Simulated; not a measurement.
# The two refractive indices of BN

BN (space group P6₃/mmc, No. 194), with a = 2.504 Å and c = 7.017 Å. The program computed the response with PBEsol, for independent particles, on a mesh of 15 × 15 × 5 k-points with the bands interpolated in between.

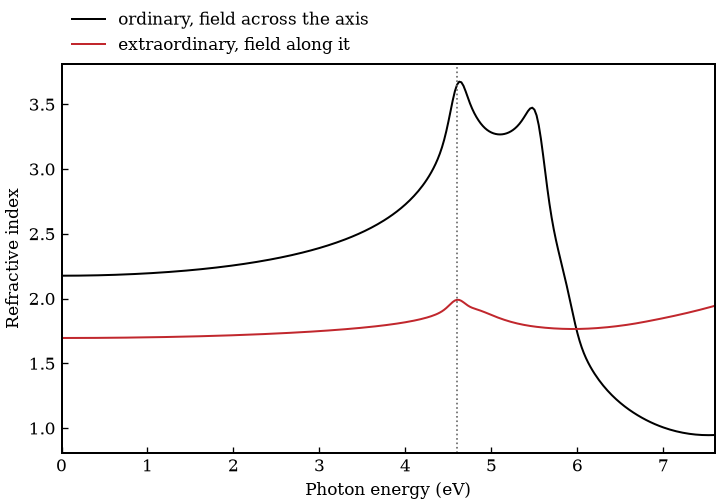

| photon energy (eV) | ordinary | extraordinary | difference |
| --- | --- | --- | --- |
| 0 | 2.176 | 1.696 | −0.480 |
| 1 | 2.195 | 1.701 | −0.494 |
| 2 | 2.256 | 1.717 | −0.539 |
| 3 | 2.390 | 1.749 | −0.641 |
| 4 | 2.727 | 1.817 | −0.910 |

In this calculation the crystal is optically negative below the gap: light polarised along the optic axis sees the lower index, and the difference far below the gap is −0.480. At 4.5 eV, just below the smallest vertical gap of 4.60 eV, it is −1.425. The dotted line marks that gap. The run leaves out local fields, which act differently on the two directions, so the difference may come out otherwise with them.

Excitons, which would raise the index near the gap, are left out. The smallest gap of all, 4.25 eV, is indirect; the weak absorption that sets in there needs phonons and is missing here. Since PBEsol tends to underestimate gaps, a measured index is probably lower.

Run time: 7.5 s on 4 threads of Arm Neoverse V2, shared host (SCF, optical response and bands, PBEsol, BN, 4 atoms, k-mesh 10×10×3, cutoff 420 eV, dense mesh 15×15×5).
